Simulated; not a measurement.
## TiAgHg$_{2}$ (space group P4/mmm, No. 123): the states at the Fermi level

Input file:

```yaml
crystal:
  lattice:
    - [4.15, 0.0, 0.0]
    - [0.0, 4.15, 0.0]
    - [0.0, 0.0, 4.06]
  atoms:
    - { symbol: Ti, position: [0.5, 0.5, 0.0] }
    - { symbol: Ag, position: [0.0, 0.0, 0.0] }
    - { symbol: Hg, position: [0.0, 0.5, 0.5] }
    - { symbol: Hg, position: [0.5, 0.0, 0.5] }
basis:
  ecutwfc: 420
kpoints:
  mp_grid: { grid: [10, 10, 10] }
hamiltonian:
  xc: pbesol
scf:
  occupations: { method: gaussian, width: 0.05 }
output:
  forces: true
  eigenvalues: true
  eigenstates:
    nscf_kmesh: { grid: [24, 24, 24] }
    top_band: c6
    de_dk: true
    localisation: true
  stress: true
checkpoint:
  write: ck
  compress: false
  write_wavefunctions: false
  write_every: 100000
```

Run with:

```sh
dft run input.yaml --threads 1 --pin off --max-ram 3072MiB --backend cpu --events-out ev --progress --plain --runs-dir out
```

Theory: DFT PBEsol, scalar-relativistic, plane waves, PAW; levels and slopes on a dense k mesh at the converged density. No spin polarisation. Mesh 24×24×24, interpolated with the band slopes. Unrelaxed database geometry (residual pressure 7 GPa).

## 1. The sheets

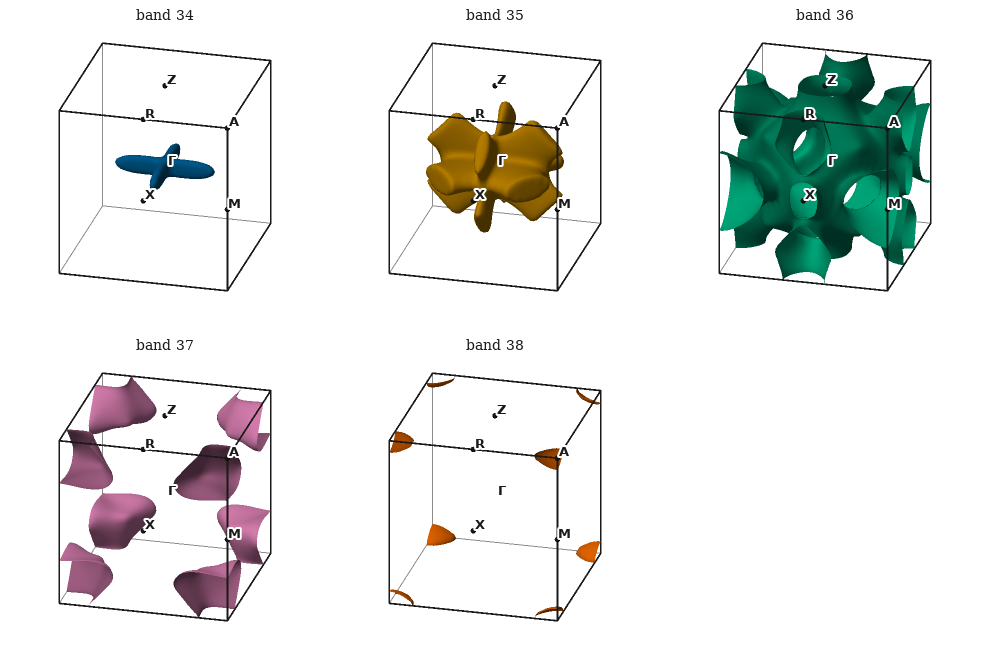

The figure shows the computed Fermi surface of this crystal. Each panel holds one band. The brighter face of a sheet looks towards empty states.

Question: Summarise the topology of this Fermi surface.

Answer: Five bands cross the Fermi level; this is a three-dimensional metal.

Band 34: one hole pocket centred at Γ (0.49 % of the zone).
Band 35: one hole pocket centred at Γ (8.0 % of the zone).
Band 36: a multiply connected open sheet, with filled and empty regions both running through the repeated zones in all directions (the band is filled at A and empty at Γ, Z, M, R and X) and specks under 0.04 % of the zone, which the mesh doesn't resolve and which may come from the interpolation.
Band 37: one electron pocket centred at A (11 % of the zone).
Band 38: one electron pocket centred at A (0.52 % of the zone).
A pocket cut by a face of the zone is counted once with the part on the opposite face.
The shape of the surface of band 36 changes its kind within 0.04 eV of this level, so small parts may appear, vanish, join or separate.

Question: What does the calculation give for N(E_F) and the Drude plasma frequency?

Answer: The density of states at the Fermi level is 5.5 states/eV per primitive cell. The intraband plasma frequencies along the cartesian axes x, y and z of the cell as given are 4.2, 4.2 and 4.5 eV.

## 2. Cuts and bands

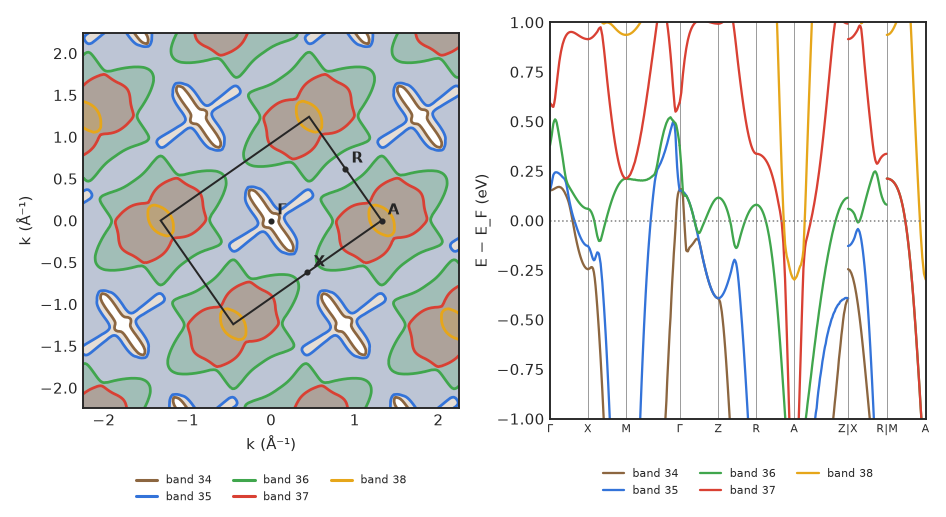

This crystal: cut through the Fermi surface in the plane through Γ, A and R, filled states shaded, and the bands that cross the Fermi level.

Question: For each band, read its level at the labelled points (eV from the Fermi level).

Answer:
| band | Γ | Z | M | A | R | X |
| --- | --- | --- | --- | --- | --- | --- |
| band 34 | +0.15 | −0.39 | below | below | below | −0.24 |
| band 35 | +0.15 | −0.39 | below | below | below | −0.13 |
| band 36 | +0.38 | +0.12 | +0.21 | below | +0.08 | +0.06 |
| band 37 | +0.59 | +0.99 | +0.21 | below | +0.34 | +0.92 |
| band 38 | above | above | +0.94 | −0.30 | above | above |

Negative values are filled states; "above" and "below" lie outside the plotted window.

## 3. Speeds

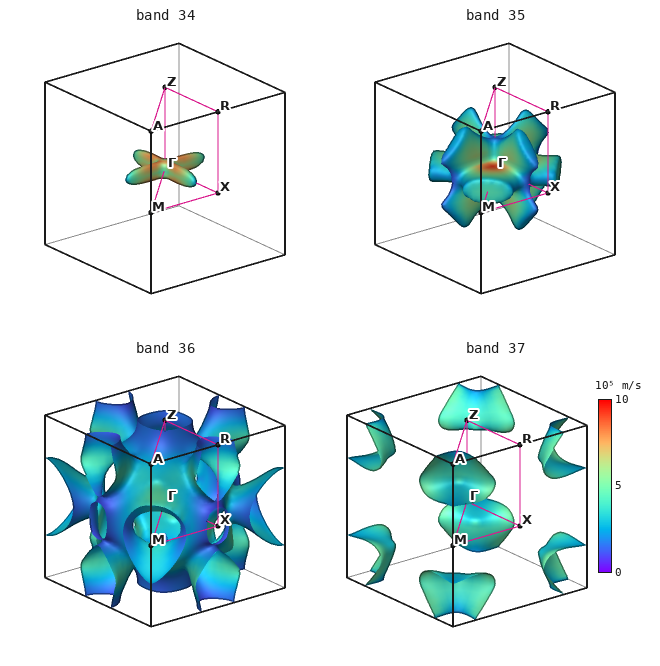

Fermi surface of this crystal (the four sheets of greatest area among five bands), coloured by the Fermi speed.

Question: Give the range and mean of the Fermi speed for each band.

Answer: Band 34: 3.6 to 8.2 × 10⁵ m/s over most of the sheet, 6.0 × 10⁵ m/s on average over states. Band 35: 1.9 to 7.6 × 10⁵ m/s over most of the sheet, 3.6 × 10⁵ m/s on average over states. Band 36: 1.3 to 4.2 × 10⁵ m/s over most of the sheet, 2.3 × 10⁵ m/s on average over states. Band 37: 2.5 to 4.8 × 10⁵ m/s over most of the sheet, 3.6 × 10⁵ m/s on average over states.

Question: Which of these bands adds most to the density of states at the Fermi level?

Answer: Band 36, with 3.5 of 5.5 states/eV per cell.

## 4. Quantum oscillations

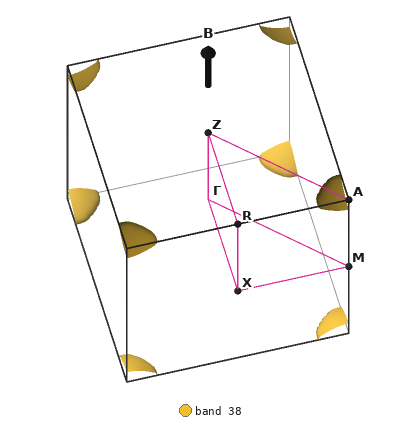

A band of this crystal with a closed pocket at the Fermi level (other bands may have more); the arrow B points along [001]. One band is drawn. The brighter face of a sheet looks towards empty states. Conventional cell: a = 4.15 Å, b = 4.15 Å, c = 4.06 Å, α = 90.00°, β = 90.00°, γ = 90.00°.

Question: Estimate the largest cross-section normal to [001], and the quantum-oscillation frequency for a field along [001], of the pocket of band 38 at A.

Answer: The electron pocket of band 38 at A: about 0.14 Å⁻², so F = ħA/2πe ≈ 1.4 kT; it holds 0.010 electrons per cell.

## 5. Weight on the atoms

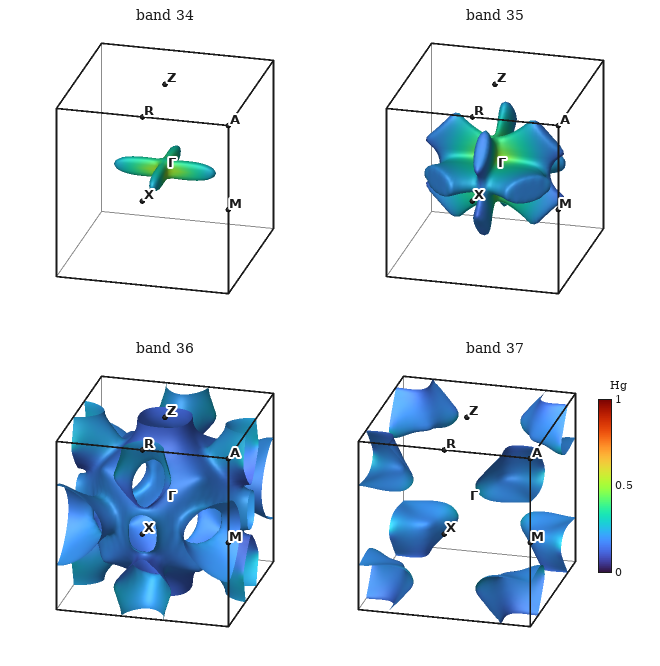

Fermi surface of this crystal (the four sheets of greatest area among five bands), coloured by the weight of the states on Hg (Voronoi cells).

Question: On which elements do the states at the Fermi level lie?

Answer: Band 34: Ti (49 %), Hg (34 %) and Ag (17 %). Band 35: Ti (62 %), Hg (25 %) and Ag (12 %). Band 36: Ti (71 %), Hg (19 %) and Ag (10 %). Band 37: Ti (65 %), Hg (20 %) and Ag (15 %).

Spin-orbit coupling is left out; with Ag and Hg it can split, shift or remove sheets. A magnetic state wasn't tried and may lie lower. Necks and pockets thinner than about two mesh steps aren't resolved, so separate pockets may in truth be joined.

Cost: 2.9 min on 1 thread of Arm Neoverse V1, with other jobs on the host, peak memory 1.6 GiB.
